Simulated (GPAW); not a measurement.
# HfS2 (P-3m1): G0W0 with GPAW, start to end, part 2 of 2

How does a plane-wave GW calculation on HfS2 (P-3m1) run from the first input to the gap?

GPAW 26.7.0; PBE and many-body steps on it, plane waves. Known limits of the many-body steps: not at the basis limit; no spin-orbit coupling.

So far. Step 3 (Bands along the symmetry lines): The gap is 1.187 eV, −0.038 eV from the run before at this level. Step 4 (Empty states on the mesh, 6×6×4 mesh, 167 bands): On this mesh the gap is 1.225 eV.

## 5. Screening and self-energy, 6×6×4 mesh, 157 bands, screening to 100 eV

Now the one-shot GW correction: screening in the RPA, then the self-energy of the levels asked for.

This step: G0W0 on PBE, plane waves, PAW.

run.py reads:

```python
import json
import numpy as np
from gpaw.mpi import world
from gpaw.response.g0w0 import G0W0

gw = G0W0('full.gpw',
    filename='gw',
    kpts=[0, 4, 23],
    bands=(10, 14),
    ecut=100,
    nbands=157,
    integrate_gamma='WS',
    ppa=True)
gw.calculate()
res = {mode: {k: v for k, v in r.items() if k != 'sigma_eskwn'}
       for mode, r in gw.all_results.items()}

if world.rank == 0:
    with open('result.json', 'w') as f:
        json.dump(res, f, default=lambda x: x.tolist())
```

On the command line:

```bash
> mpirun -n 4 gpaw python run.py
```

Numbers of over 12 decimals in the logs are rounded to 6 here.

The program printed:

```text
Using integrator: PointIntegrator
FrequencyGridDescriptor(from 0.000+0.000j to 0.000+27.211j eV, 2 points)
Nonperiodic BCs:  [False False False]
Using integrator: PointIntegrator
FrequencyGridDescriptor(from 0.000+0.000j to 0.000+27.211j eV, 2 points)
Nonperiodic BCs:  [False False False]
  ___  _ _ _
 |   || | | |
 | | || | | |
 |__ ||_____|
 |___|

BZ k-points: Symmetries present (total): 12

  [... matrices ...]
144 k-points: 6 x 6 x 4 Monkhorst-Pack grid + [1/12,1/12,1/8]
24 k-points in the irreducible part of the Brillouin zone
       k-points in crystal coordinates                weights
   0:     0.00000000    0.00000000    0.00000000          1/144
   1:     0.00000000    0.00000000    0.25000000          2/144
   2:     0.00000000    0.00000000    0.50000000          1/144
   3:     0.16666667    0.00000000   -0.25000000          6/144
   4:     0.16666667    0.00000000    0.00000000          6/144
   5:     0.16666667    0.00000000    0.25000000          6/144
   6:     0.16666667    0.00000000    0.50000000          6/144
   7:     0.33333333   -0.16666667    0.00000000          6/144
   8:     0.33333333   -0.16666667    0.25000000         12/144
   9:     0.33333333   -0.16666667    0.50000000          6/144
          ...
  23:     0.50000000    0.50000000    0.50000000          3/144

Distributing spins, k-points and bands (1 x 3 x 4) over 4 processes
Number of blocks: 1

Quasi particle states:
k-points (IBZ indices): [0, 4, 23]
Band range: (10, 14)
  [... matrices ...]
Computational parameters:
Plane wave cut-off: 100 eV
Number of bands: 157
Coulomb cutoff: None
Broadening: 0.1 eV

fxc modes: GW
Kernel: RPA
Using Godby-Needs plasmon-pole approximation:
  Fitting energy: i*E0, E0 = 1.000 Hartree
Summing all q:

Calculating screened Coulomb potential
No Coulomb truncation
FrequencyGridDescriptor(from 0.000+0.000j to 0.000+27.211j eV, 2 points)
Removing empty qpoint cache files...

Calculating chi0 body with:
    Ground state adapter containing:
    Number of spins: 1
    Number of kpoints: 144
    Number of irreducible kpoints: 24
    Number of completely occupied states: 12
    Number of partially occupied states: 12
    Occupied states memory: 1.77978515625 M / cpu

    Linear response parametrization:
    q_c: [1.3877787807814457e-17, 1.3877787807814457e-17, 0.0]
    Number of frequency points: 2
    Planewave cutoff: 100.0
    Number of bands: 157
    Number of planewaves: 147
    Broadening (eta): 1e-06
    comm.size: 4
    kncomm.size: 4
    blockcomm.size: 1

    Memory estimate of potentially large arrays:
        chi0_wGG: 0.659454 M / cpu
Integrating chi0 body.

Symmetries of q_c:
    Direct symmetries (Uq -> q): 12
    Indirect symmetries (TUq -> q): 0
In total 12 allowed symmetries.

  [... matrices ...]
24 groups of equivalent kpoints. 83.333333% reduction.

Integral kind: response function
Integrating chi0 head and wings.

Symmetries of q_c:
    Direct symmetries (Uq -> q): 12
    Indirect symmetries (TUq -> q): 0
In total 12 allowed symmetries.

  [... matrices ...]
24 groups of equivalent kpoints. 83.333333% reduction.

Integral kind: response function wings

Calculating chi0 body with:
    Ground state adapter containing:
    Number of spins: 1
    Number of kpoints: 144
    Number of irreducible kpoints: 24
    Number of completely occupied states: 12
    Number of partially occupied states: 12
[... the further q-points ...]

Results:
f:      Occupation numbers
eps:     KS-eigenvalues [eV]
vxc:     KS vxc [eV]
exx:     Exact exchange [eV]
sigma:   Self-energies [eV]
dsigma:  Self-energy derivatives
Z:       Renormalization factors
qp:      QP-energies [eV]

k-point 0 (0): (0.000, 0.000, 0.000)                GW
band       f     eps     vxc     exx   sigma  dsigma       Z      qp
                                                                   GW
  10   1.000   4.780 -16.050 -18.254   1.643  -0.279   0.782   4.342
  11   1.000   4.780 -16.050 -18.254   1.643  -0.279   0.782   4.342
  12   0.000   6.835 -15.916 -10.809  -4.225  -0.249   0.800   7.542
  13   0.000   6.835 -15.916 -10.808  -4.225  -0.249   0.800   7.542

k-point 1 (4): (0.167, 0.000, 0.000)                GW
band       f     eps     vxc     exx   sigma  dsigma       Z      qp
                                                                   GW
  10   1.000   4.179 -15.648 -17.877   1.641  -0.279   0.782   3.719
  11   1.000   4.773 -15.726 -18.126   1.809  -0.286   0.778   4.314
  12   0.000   6.752 -15.365 -10.502  -4.066  -0.251   0.800   7.389
  13   0.000   7.590 -16.422 -11.131  -4.370  -0.261   0.793   8.319

k-point 2 (23): (0.500, 0.500, 0.500)                GW
band       f     eps     vxc     exx   sigma  dsigma       Z      qp
                                                                   GW
  10   1.000   3.754 -15.605 -18.422   2.091  -0.284   0.779   3.188
  11   1.000   3.915 -15.348 -18.154   2.088  -0.290   0.775   3.358
  12   0.000   6.005 -14.413 -10.078  -3.689  -0.248   0.801   6.523
  13   0.000   8.851 -18.103 -11.822  -5.102  -0.267   0.790   9.781
```

Elapsed: 4.3 min, on 4 MPI ranks of Arm Neoverse V1, shared host; peak memory 1.5 GiB.

Numbers from this step:

```yaml
g0w0_gap_on_the_points_computed: 2.182 eV
least_direct_g0w0_gap_on_the_computed_points: 3.075 eV
z_at_the_valence_top: 0.7818
z_at_the_conduction_bottom: 0.8012
starting_gap_on_the_mesh: 1.225 eV
k_of_the_valence_top: 0, 0, 0
k_of_the_conduction_bottom: 0.5, 0.5, 0.5
```

The gap on the mesh goes from 1.23 eV to 2.18 eV, a correction of +0.96 eV.

Limits: finite bands, cutoff and mesh; no spin-orbit coupling. v1 is the top filled band, c1 the lowest empty one. The levels before and after the correction (eV, zero at the valence-band top of each column):

```csv
,conduction bottom,valence top
Kohn-Sham,1.23,0.00
G0W0,2.18,0.00
```

```csv
,level,energy (eV)
Kohn-Sham,Γ v2-v1,0.000
Kohn-Sham,Γ c1-c2,2.055
Kohn-Sham,(0.5 0.5 0.5) v2,-1.026
Kohn-Sham,(0.5 0.5 0.5) v1,-0.865
Kohn-Sham,(0.5 0.5 0.5) c1,1.225
Kohn-Sham,(0.5 0.5 0.5) c2,4.071
G0W0,Γ v2-v1,0.000
G0W0,Γ c1-c2,3.200
G0W0,(0.5 0.5 0.5) v2,-1.153
G0W0,(0.5 0.5 0.5) v1,-0.983
G0W0,(0.5 0.5 0.5) c1,2.182
G0W0,(0.5 0.5 0.5) c2,5.440
```

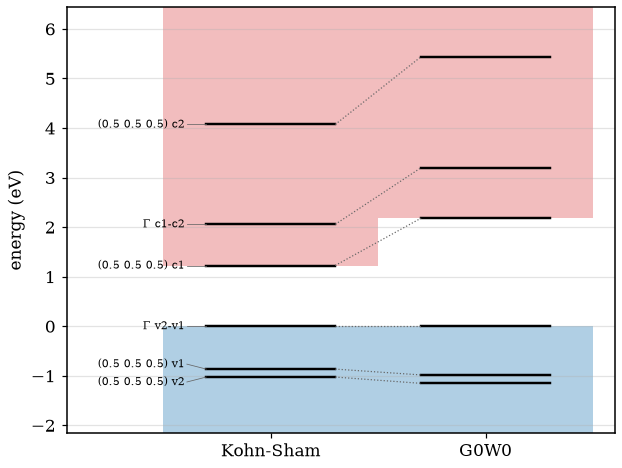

Levels before and after the correction. Shaded: valence and conduction bands.

## 6. Where the time went

Times are wall times on 4 MPI ranks of Arm Neoverse V1, shared host, good to a factor of about two.

```csv
step,time,share,memory (GiB)
ground state,6.7 s,2 %,0.63
bands along the symmetry lines,12 s,4 %,0.71
empty states on the mesh,28 s,9 %,1.4
screening and self-energy,4.3 min,85 %,1.5
```

## 7. Summary of results

```json
{"PBE gap": "1.19 eV, indirect", "G0W0 gap on the mesh": "2.18 eV", "G0W0 gap over the zone (rigid shift)": "2.14 eV", "GW settings": "6×6×4 mesh, 157 bands, screening to 100 eV, Godby-Needs plasmon pole", "known limits": "not at the basis limit; no spin-orbit coupling"}
```

In words: G0W0 moves the gap on the mesh from 1.23 eV to 2.18 eV (+0.96 eV), with Z of 0.78 and 0.80 at the edges. The mesh misses the band edges by 0.04 eV in all; a rigid shift gives 2.14 eV for the zone. Only 3 of the mesh's irreducible points were corrected, so a valley elsewhere could overtake. The dearest step here is «screening and self-energy». Against experiment, by G0W0@PBE: the gap of 2.14 eV lies +0.18 eV from the measured 1.96 eV (indirect, quoted 2022). The calculation has static nuclei and no excitons; a measured gap holds zero-point and thermal motion, which mostly lowers it. Bands and cutoff are finite, so the gap is not at the basis limit. The miss can reach some tenths of an eV and take either sign; the mesh is an error of its own. These stock PAW sets were not made for GW; the filled d or f shell of Hf lies in the frozen core, which bears on start and correction. In the G0W0 run levels were corrected at 3 k points alone, so a gap called «on the mesh» is the least over those, and an edge elsewhere would be missed. The many-body steps are scalar-relativistic: spin-orbit coupling is not in them.

[Paths, hosts, dates, memory and timing lines, banners, echoed tables and standing remarks are left out of the program output.]

[Logs are printed without paths, hosts, clocks, repeated set-up lines and the standing remarks that a program may print on its own settings, such as how far it seeks lower states.]

[Runs of the session that timed out or met a known fault of the program may be left out.]

[Hosts, paths, dates, database ids (printed as entryN), source tags and the programs' standing remarks are cut or masked in the printed files.]
